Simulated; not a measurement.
# Single-point calculation, with input and output: EuNbNO$_{2}$

The run: single-point calculation of EuNbNO$_{2}$ (5 atoms in the cell). Method and program: DFT LDA, scalar-relativistic, plane waves, PAW; levels and slopes on a dense k mesh at the converged density, spin-polarised.

The structure derives from a Materials Project entry. Figures and captions count atoms from 1; the log counts them from 0 in places.

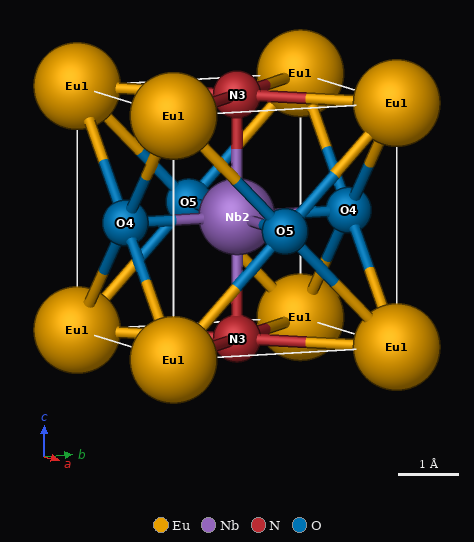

Figure 1. The input geometry (ball-and-stick view of the cell of the calculation, seen slightly off an axis; atoms are numbered from 1 in the order of the input). An atom can appear more than once, as a periodic image.

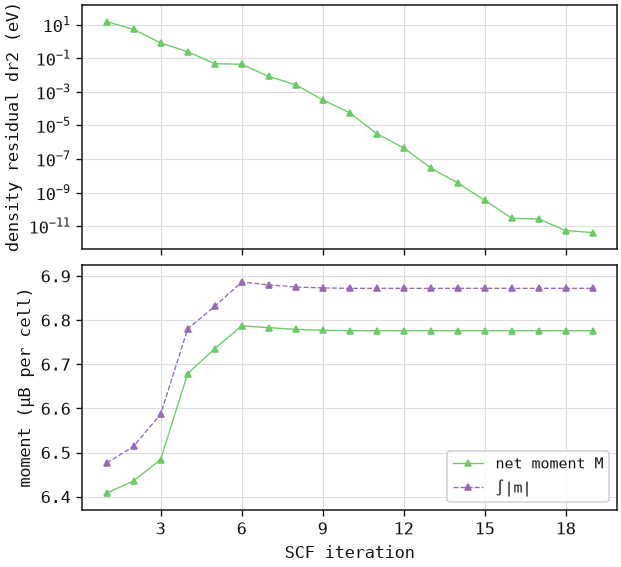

Figure 2. Convergence of the self-consistent field: density residual dr2 and magnetic moment against the SCF iteration. The residual falls at every step. The net moment goes from 6.4 to 6.8 μB per cell.

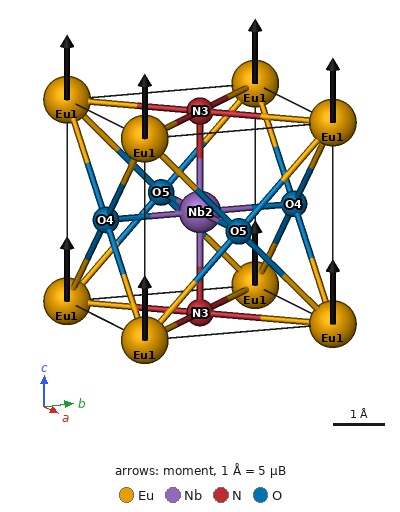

Figure 3. Magnetic moments of the sites as black arrows (ball-and-stick view of the cell of the calculation, seen slightly off an axis; atoms are numbered from 1 in the order of the input); small moments hardly show. The run is collinear, so the axis drawn is arbitrary. Site moments: Eu1 (6.63 μB). They are counted near the atoms and needn't add up to the moment of the cell.

The input that produced these results follows, with the program's output.

Input file
```yaml
crystal:
  lattice:
    - [4.054276, 0.0, 0.0]
    - [0.0, 4.054276, 0.0]
    - [0.0, 0.0, 4.105144]
  atoms:
    - { symbol: Eu, position: [0.0, 0.0, 0.0], spin: 7.0 }
    - { symbol: Nb, position: [0.5, 0.5, 0.5] }
    - { symbol: "N", position: [0.5, 0.5, 0.0] }
    - { symbol: O, position: [0.5, 0.0, 0.5] }
    - { symbol: O, position: [0.0, 0.5, 0.5] }
basis:
  ecutwfc: 420
kpoints:
  mp_grid: { grid: [10, 10, 10] }
hamiltonian:
  xc: lda
  pseudopotentials: { kind: paw }
scf:
  occupations: { method: gaussian, width: 0.05 }
output:
  forces: true
  eigenvalues: true
  eigenstates:
    nscf_kmesh: { grid: [24, 24, 24] }
    top_band: c6
    de_dk: true
    localisation: true
  stress: true
  populations: true
checkpoint:
  write: ck
  compress: false
  write_wavefunctions: false
  write_every: 100000
magnetization:
  spin_polarized: true
```

Launch command:
```bash
dft run input.yaml --threads 2 --pin off --max-ram 5120MiB --backend cpu --events-out ev --progress --plain --runs-dir out
```

What the program printed
```
Eu: projections on atomic orbitals take those of the free atom [Kr 4d10] 4f7 5s2 5p6 5d0 6s2, of charge +0.00 (hamiltonian.pseudopotentials.projection_atoms); the dataset's partial waves leave at most 1.0e-3 of an orbital's norm unspanned inside its sphere
Engine: dft, aarch64-unknown-linux-gnu
Pseudopotentials: kind: paw
Pseudopotential: Eu, paw, valence charge 17, recommended cutoff 420 eV (normal), Eu.paw
Pseudopotential: Nb, paw, valence charge 13, recommended cutoff 420 eV (normal), Nb.paw
Pseudopotential: N, paw, valence charge 5, recommended cutoff 420 eV (normal), N.paw
Pseudopotential: O, paw, valence charge 6, recommended cutoff 420 eV (normal), O.paw
Functional definition: SPW92
  exchange = slater_x
  correlation = pw_c
Crystal: 5 atoms, lattice volume = 67.477 Å³
Basis set: ecut = 420 eV, 1341 PW (Γ)
Bands: 33, of which v1, the nominal top of the filled ones, is band 24 counted from 1 (23 counted from 0)
Symmetry: 16 space group operations
Space group: P4/mmm (ITA 123), of the structure as read, at distance tolerance 4.1e-5 Å
Magnetic group: BNS 123.339 (UNI 999), of the structure as read, at distance tolerance 4.1e-5 Å
k-points: 126 of 1000
Non-local potential: Eu, projectors of the file, l = 0: 3, l = 1: 2, l = 2: 2, l = 3: 3
Non-local potential: Nb, projectors of the file, l = 0: 3, l = 1: 2, l = 2: 2, l = 3: 1
Non-local potential: N, projectors of the file, l = 0: 2, l = 1: 2, l = 2: 1
Non-local potential: O, projectors of the file, l = 0: 2, l = 1: 2, l = 2: 1
PAW form: soft (Blöchl's): semilocal exchange-correlation on the pseudo side does not see the compensation charge
PAW frozen core: Eu, regenerated for the run's functional, and the local potential with it (the file was generated under x = pbe(κ = 0.804, μ = 0.2195149727645171), c = pbe(β = 0.06672455060314922))
PAW frozen core: Nb, regenerated for the run's functional, and the local potential with it (the file was generated under x = pbe(κ = 0.804, μ = 0.2195149727645171), c = pbe(β = 0.06672455060314922))
PAW frozen core: N, regenerated for the run's functional, and the local potential with it (the file was generated under x = pbe(κ = 0.804, μ = 0.2195149727645171), c = pbe(β = 0.06672455060314922))
PAW frozen core: O, regenerated for the run's functional, and the local potential with it (the file was generated under x = pbe(κ = 0.804, μ = 0.2195149727645171), c = pbe(β = 0.06672455060314922))
PAW one-centre angular grid: Eu, 590 points (default); XC on 64 Gauss nodes
PAW one-centre angular grid: Nb, 590 points (default); XC on 64 Gauss nodes
PAW one-centre angular grid: N, 110 points (default); XC on 64 Gauss nodes
PAW one-centre angular grid: O, 110 points (default); XC on 64 Gauss nodes
Initial density: superposition of atomic densities (chi_scale 0.1, normalization cell, long waves kept (reshape's long-wave potential 0.01 eV rms))
Starting moments: Σ|m| = 7 μB on 1 of 5 sites
Initial wavefunctions: pseudopotential atomic-orbital guess
Functional: x = slater, c = lda
SCF iter   1: F=—  HF=-14502.648400 eV  |F-HF|=—  |Δ(HF+E_count)|=         —  Δρ=6.14e-2 (↑6.09e-2 ↓6.14e-2)  dr2=1.50e1  dr2_m=1.21e-1  M=6.408 μB ∫|m|=6.476 μB  β_m=0.30  ethr=3.10e-3  ⟨swp⟩=5.9  Hψ=31287  notcnv=0
Mixer restart at iter 1: flushing history
preconditioner: auto → Kerker (q_TF=auto, 2.569 Å⁻¹)  [metal: Δε(μ)=0.003 eV  Ē_g=11.991 eV  σ=0.050 eV  W_gap=0.04  n_scr=18 (ndim 8)  ℏωp=27.5 eV  f_vac=0.000  D(μ)=15.60/eV (n_scr^D=304)]
spin=Collinear: Kerker preconditioning applied to the charge; magnetization (m = ρ↑ − ρ↓) channel mixes plain (no charge-response kernel on spin).
SCF iter   2: F=—  HF=-14500.204212 eV  |F-HF|=—  |Δ(HF+E_count)|=    2.44e0  Δρ=3.39e-2 (↑3.39e-2 ↓3.34e-2)  dr2=5.14e0  dr2_m=8.75e-2  M=6.436 μB ∫|m|=6.514 μB  β_m=0.46  ethr=3.10e-3  ⟨swp⟩=2.5  Hψ=15855  notcnv=0  defer=502
SCF iter   3: F=—  HF=-14499.034081 eV  |F-HF|=—  |Δ(HF+E_count)|=    1.17e0  Δρ=1.75e-2 (↑1.75e-2 ↓1.50e-2)  dr2=8.10e-1  dr2_m=3.27e-2  M=6.484 μB ∫|m|=6.587 μB  β_m=0.73  ethr=3.10e-3  ⟨swp⟩=2.8  Hψ=15749  notcnv=0  defer=490
SCF iter   4: F=—  HF=-14499.020986 eV  |F-HF|=—  |Δ(HF+E_count)|=   1.31e-2  Δρ=1.52e-2 (↑1.52e-2 ↓5.35e-3)  dr2=2.39e-1  dr2_m=3.03e-2  M=6.679 μB ∫|m|=6.780 μB  β_m=0.86  ethr=1.72e-3  ⟨swp⟩=3.3  Hψ=15441  notcnv=0  defer=496
SCF iter   5: F=—  HF=-14499.211682 eV  |F-HF|=—  |Δ(HF+E_count)|=   1.91e-1  Δρ=3.96e-3 (↑3.96e-3 ↓3.19e-3)  dr2=4.73e-2  dr2_m=6.85e-4  M=6.735 μB ∫|m|=6.831 μB  β_m=0.92  ethr=5.08e-4  ⟨swp⟩=3.4  Hψ=17795  notcnv=0  defer=492
SCF iter   6: F=—  HF=-14499.223995 eV  |F-HF|=—  |Δ(HF+E_count)|=   1.23e-2  Δρ=5.61e-3 (↑5.61e-3 ↓1.65e-3)  dr2=4.33e-2  dr2_m=3.61e-3  M=6.787 μB ∫|m|=6.886 μB  β_m=0.84  ethr=1.01e-4  ⟨swp⟩=3.5  Hψ=17571  notcnv=0  defer=486
SCF iter   7: F=—  HF=-14499.222571 eV  |F-HF|=—  |Δ(HF+E_count)|=   1.42e-3  Δρ=1.50e-3 (↑1.50e-3 ↓1.38e-3)  dr2=8.22e-3  dr2_m=3.54e-5  M=6.783 μB ∫|m|=6.880 μB  β_m=0.83  ethr=9.21e-5  ⟨swp⟩=3.1  Hψ=17048  notcnv=0  defer=483
SCF iter   8: F=—  HF=-14499.221465 eV  |F-HF|=—  |Δ(HF+E_count)|=   1.11e-3  Δρ=9.54e-4 (↑9.54e-4 ↓7.75e-4)  dr2=2.61e-3  dr2_m=4.28e-5  M=6.779 μB ∫|m|=6.875 μB  β_m=0.78  ethr=1.75e-5  ⟨swp⟩=2.1  Hψ=13262  notcnv=0  defer=472
SCF iter   9: F=—  HF=-14499.220936 eV  |F-HF|=—  |Δ(HF+E_count)|=   5.29e-4  Δρ=3.66e-4 (↑3.66e-4 ↓2.35e-4)  dr2=3.29e-4  dr2_m=1.23e-5  M=6.777 μB ∫|m|=6.873 μB  β_m=0.89  ethr=5.56e-6  ⟨swp⟩=2.1  Hψ=14205  notcnv=0  defer=469
SCF iter  10: F=—  HF=-14499.220921 eV  |F-HF|=—  |Δ(HF+E_count)|=   1.46e-5  Δρ=1.46e-4 (↑1.46e-4 ↓7.80e-5)  dr2=5.60e-5  dr2_m=2.40e-6  M=6.776 μB ∫|m|=6.872 μB  β_m=0.95  ethr=7.00e-7  ⟨swp⟩=2.3  Hψ=12419  notcnv=0  defer=466
SCF iter  11: F=—  HF=-14499.220914 eV  |F-HF|=—  |Δ(HF+E_count)|=   6.91e-6  Δρ=3.52e-5 (↑3.52e-5 ↓2.70e-5)  dr2=3.20e-6  dr2_m=8.90e-8  M=6.776 μB ∫|m|=6.872 μB  β_m=0.97  ethr=1.19e-7  ⟨swp⟩=2.0  Hψ=12987  notcnv=0  defer=466
SCF iter  12: F=—  HF=-14499.220914 eV  |F-HF|=—  |Δ(HF+E_count)|=   1.99e-7  Δρ=1.28e-5 (↑1.28e-5 ↓1.21e-5)  dr2=4.54e-7  dr2_m=7.07e-9  M=6.776 μB ∫|m|=6.872 μB  β_m=0.97  ethr=6.80e-9  ⟨swp⟩=2.0  Hψ=13113  notcnv=0  defer=466
SCF iter  13: F=—  HF=-14499.220914 eV  |F-HF|=—  |Δ(HF+E_count)|=   2.80e-8  Δρ=4.07e-6 (↑4.07e-6 ↓2.39e-6)  dr2=2.88e-8  dr2_m=1.72e-9  M=6.776 μB ∫|m|=6.872 μB  β_m=0.99  ethr=9.65e-10  ⟨swp⟩=2.0  Hψ=10862  notcnv=0  defer=466
SCF iter  14: F=—  HF=-14499.220914 eV  |F-HF|=—  |Δ(HF+E_count)|=   5.49e-9  Δρ=1.75e-6 (↑1.75e-6 ↓7.64e-7)  dr2=3.72e-9  dr2_m=3.24e-10  M=6.776 μB ∫|m|=6.872 μB  β_m=0.99  ethr=6.14e-11  ⟨swp⟩=2.0  Hψ=11931  notcnv=0  defer=466
SCF iter  15: F=—  HF=-14499.220914 eV  |F-HF|=—  |Δ(HF+E_count)|=  2.36e-11  Δρ=6.58e-7 (↑6.58e-7 ↓1.35e-7)  dr2=3.45e-10  dr2_m=6.32e-11  M=6.776 μB ∫|m|=6.872 μB  β_m=1.00  ethr=7.91e-12  ⟨swp⟩=2.0  Hψ=13911  notcnv=0  defer=466
SCF iter  16: F=—  HF=-14499.220914 eV  |F-HF|=—  |Δ(HF+E_count)|=  1.33e-10  Δρ=1.16e-7 (↑1.16e-7 ↓1.12e-7)  dr2=2.91e-11  dr2_m=1.00e-13  M=6.776 μB ∫|m|=6.872 μB  β_m=0.93  ethr=1.00e-12  ⟨swp⟩=2.0  Hψ=13803  notcnv=0  defer=466
SCF iter  17: F=—  HF=-14499.220914 eV  |F-HF|=—  |Δ(HF+E_count)|=  5.46e-12  Δρ=1.44e-7 (↑1.44e-7 ↓7.82e-8)  dr2=2.66e-11  dr2_m=2.00e-12  M=6.776 μB ∫|m|=6.872 μB  β_m=0.80  ethr=1.00e-12  ⟨swp⟩=1.3  Hψ=8390  notcnv=0  defer=466
SCF iter  18: F=—  HF=-14499.220914 eV  |F-HF|=—  |Δ(HF+E_count)|=  1.82e-12  Δρ=7.16e-8 (↑7.16e-8 ↓2.12e-8)  dr2=5.42e-12  dr2_m=6.82e-13  M=6.776 μB ∫|m|=6.872 μB  β_m=0.67  ethr=1.00e-12  ⟨swp⟩=1.0  Hψ=8316  notcnv=0  defer=466
SCF iter  19: F=-14499.220914 eV  HF=-14499.220914 eV  |F-HF|=3.64e-12  |Δ(HF+E_count)|=    0.00e0  Δρ=6.80e-8 (↑6.80e-8 ↓1.04e-8)  dr2=4.11e-12  dr2_m=6.84e-13  M=6.776 μB ∫|m|=6.872 μB  ethr=1.00e-12  ⟨swp⟩=11.5  Hψ=43086  notcnv=0
SCF 1 converged in 19 iterations: F = -14499.220914 eV  dr2 = 4.11e-12
  greatest PAW one-centre occupation: 0.999 electrons in one spin orbital (limit 2), on the Eu atom at site 0 (counted from 0), in its partial waves of l = 0
the search or the solves at the SCF's close seem to have found levels that the self-consistency loop had missed (the run counts 2). By its estimate they hold under 1e-12 electrons; where the run keeps them, the occupations were computed again with them
NSCF: frozen V_eff on 1183 k-points
SCF converged after 19 iterations
Magnetization: 6.7759 μB (26.8879 up, 20.1121 down)
Absolute magnetization: 6.8717 μB (∫|ρ↑−ρ↓|, with the PAW one-centre terms)
Spin contamination: 0.0478 ħ² per cell (⟨S²⟩ above its minimum at these occupations)
Per-site moments (μB) at R_I (Å): [(6.63156992283564, 1.1825574966157717), (0.017481575793360016, 0.836194425), (-0.02635814159031585, 0.84668595), (-0.009874886232394917, 0.836194425), (-0.00987488623239499, 0.836194425)]
Free energy (F): -14499.220914 eV
Harris-Foulkes:  -14499.220914 eV  (|F-HF|=3.64e-12)
Internal energy: -14499.215496 eV  (E = F + TS)
E sigma→0 (E₀):  -14499.218205 eV
Entropy (-TS):   -0.005418 eV (-1.084 meV/atom)
Fermi energy:    13.228827 eV
--- Per-component energies (eV) ---
  E_band       = -55.838434
  E_kinetic    = 1221.764733
  E_local      = -3221.785108  (includes V_loc(G=0)·N_el)
  E_nonlocal   = 742.206826
  E_hartree    = 1153.063118
  E_xc         = -555.357646
  E_vxc        = -678.492201  (∫ρ·V_xc dr)
  E_paw        = -9561.812039  (= ΣΔE_a)
  E_vpaw       = -425.664064  (= ΣTr[D̂ρ^β])
  E_aug_tail   = 0.005074  (compensation charges beyond the density's cutoff)
  E_ewald      = -4279.134924
  E_core_change = 1.834470  (= ΣΔE_core)
  E_smearing   = -0.005418  (= −TS)
  E_closure    = 0.000000  (closes the sum)
  Σ components = -14499.220914   (vs F -14499.220914, Δ=0.00e0)
--- Forces (eV/Å), atoms counted from 1 ---
  atom   1  Eu    -0.00000000    -0.00000000     0.00000000
  atom   2  Nb     0.00000000     0.00000000     0.00000000
  atom   3  N      0.00000000     0.00000000     0.00000000
  atom   4  O      0.00000000    -0.00000000     0.00000000
  atom   5  O      0.00000000    -0.00000000     0.00000000
  max |Σ_I F_I| component: 8.16e-29 eV/Å
--- Stress (GPa, compression-positive) ---
      -13.875629       0.000000       0.000000
        0.000000     -13.875629       0.000000
        0.000000       0.000000     -11.244572
  P = ⅓ Tr σ = -12.9986 GPa (-129.986 kbar)
--- Band table (eV; the first three rows and the last of 252) ---
  k-point 0 ↑: bands = ["-42.7441", "-27.9610", "-19.0386", "-19.0386", "-18.7721", "-6.7161", "-6.6084", "-6.6084", "-6.0442", "-5.6280", "-0.3324", "8.4571", "8.4571", "8.6734", "9.3637", "9.7404", "9.7404", "11.6700", "11.6700", "12.5554", "12.5593", "12.6693", "12.6693", "12.9977", "13.1119", "13.1119", "13.1300", "13.1697", "13.3740", "13.3740", "14.8083", "14.9388", "15.7886"]
  k-point 1 ↑: bands = ["-42.7440", "-27.9604", "-19.0382", "-19.0382", "-18.7774", "-6.8434", "-6.6068", "-6.6068", "-5.9104", "-5.6255", "-0.2397", "8.4312", "8.4312", "8.5965", "9.2924", "9.7276", "9.7276", "11.2684", "11.2684", "12.0183", "12.5478", "12.9477", "12.9477", "13.0389", "13.0919", "13.1144", "13.1144", "13.1428", "13.6152", "13.6152", "15.0167", "15.1107", "15.9712"]
  k-point 2 ↑: bands = ["-42.7437", "-27.9589", "-19.0372", "-19.0372", "-18.7911", "-7.0706", "-6.6025", "-6.6025", "-5.6662", "-5.6189", "0.0177", "8.3618", "8.3618", "8.4056", "9.1166", "9.6999", "9.6999", "10.6989", "10.6989", "10.8689", "12.5239", "13.0434", "13.0434", "13.0446", "13.0916", "13.1303", "13.1303", "13.1438", "14.4170", "14.4170", "15.5385", "15.5669", "16.4170"]
  k-point 125 ↓: bands = ["-42.7201", "-25.0734", "-19.1458", "-19.1458", "-18.7922", "-4.7774", "-4.7774", "-4.7753", "-4.6805", "-4.6805", "0.9827", "5.8929", "6.1546", "6.7063", "7.4326", "7.4326", "8.0784", "10.3959", "12.0625", "12.0625", "16.3835", "16.7702", "16.7702", "16.9013", "16.9013", "17.4499", "17.4842", "17.5362", "17.5362", "17.6058", "17.7097", "17.7097", "17.8794"]
--- Löwdin populations: 5 sites ---
  site symbol       q [e]    m [muB]
     0     Eu     16.3448     6.7741
     1     Nb     11.7432     0.0407
     2      N      5.6464    -0.0300
     3      O      6.5601    -0.0082
     4      O      6.5601    -0.0082
  spilling = 0.003094 (of n_electrons = 47.000000)
--- Fermi surface from the table of eigenstates, both spin states counted (twice the sheets' area in a run without spin) ---
  How far the three rows differ hints at the mesh's error and does not bound it.
  reading                E - E_F (eV)   area (Å⁻²)  resistivity times mean free path along x, y, z (Ω·m²), under one mean free path over the surface
  by tetrahedra               -0.0107       12.006  2.2956e-15  2.2956e-15  3.2583e-15
  by the states' slopes       -0.0106       12.356  2.2479e-15  2.2479e-15  3.0978e-15
  on every second point       -0.0116       11.206  2.4662e-15  2.4662e-15  3.4647e-15
```

Summary

| quantity | value |
| --- | --- |
| outcome | converged |
| space group (tolerance 0.01 Å) | P4/mmm (123) |
| electrons treated | 47 |
| free energy | −14499.2209 eV |
| Fermi energy | 13.229 eV |
| net moment of the cell | 6.78 μB |
| integrated absolute moment | 6.87 μB |
| pressure | −13.00 GPa |
| largest force (length of the vector) | under 0.001 eV/Å |
| hardware | 2 threads of Arm Neoverse V1, 112 GiB of memory available, shared host |
| wall time | 2.7 min (CPU time 5.2 min) |
| peak memory | 2.1 GiB |

The cell is under a tension of 13.0 GPa at this level, so it is not at its equilibrium volume.
